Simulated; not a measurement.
```
CELL_PARAMETERS angstrom
4.01370 0.00000 0.00000
0.00000 5.67623 0.00000
0.00000 0.00000 23.33527
ATOMIC_POSITIONS crystal
Ga 0.50000 0.50000 0.17141
As 0.00000 0.25000 0.17141
Ga 0.00000 0.06538 0.26800
As 0.50000 0.81022 0.25049
Ga 0.50000 0.48946 0.32285
As 0.00000 0.28876 0.35934
O 0.25000 0.53876 0.52218
C 0.25000 0.53876 0.57146
```

A point of a scan over the structure, not its minimum; not relaxed (largest force 1.5 eV/Å); PAW files of the earlier set (soft_1).

The calculation used DFT PBE+D3(BJ), scalar-relativistic, plane waves, PAW.

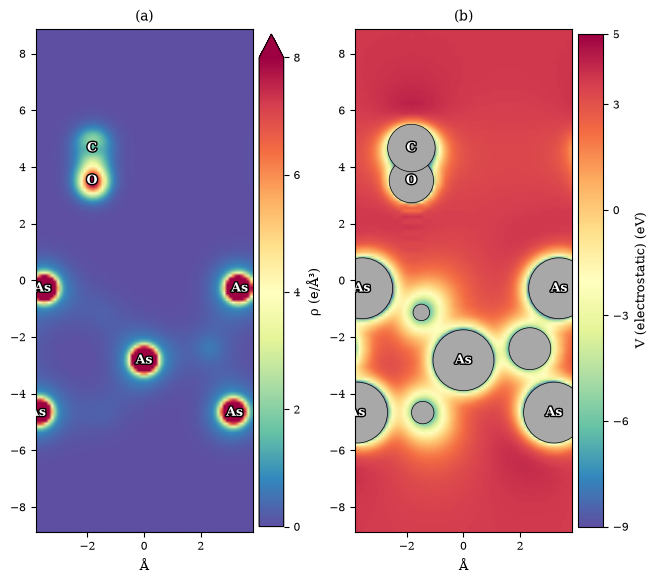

Ga₃As₃CO (slab). (a) valence electron density; (b) electrostatic potential (local pseudopotential plus Hartree) felt by an electron on the (11̄0) plane of the calculation cell, a cut from vacuum to vacuum. Grey discs cover the atomic cores in the potential map.

What do the fields say about this system?

Answer.
- The plane passes through As, O and C nuclei.
- Atoms just off the plane (Ga, 0.8 Å away) can leave unmarked features too.
- C–O (1.15 Å): ρ at the midpoint is about 3.9 e/Å³.
- The density dies away to nearly zero in the vacuum.

Metal or insulator at this level of theory?

Answer. It is gapped, with a Kohn–Sham gap of 0.41 eV on the k-point mesh (the band edges may lie off the mesh, which would make the gap smaller).

Run time: the PBE+D3(BJ) single point behind this (8 atoms in its input) needed 46 s on 2 threads of Arm Neoverse V2, with a peak memory of 0.92 GiB. The command was `dft run input.yaml --threads 2 --pin off --max-ram 6144MiB --backend cpu --events-out ev --progress --plain --runs-dir out`. The host was shared, so the time is rough. The program was a development build.
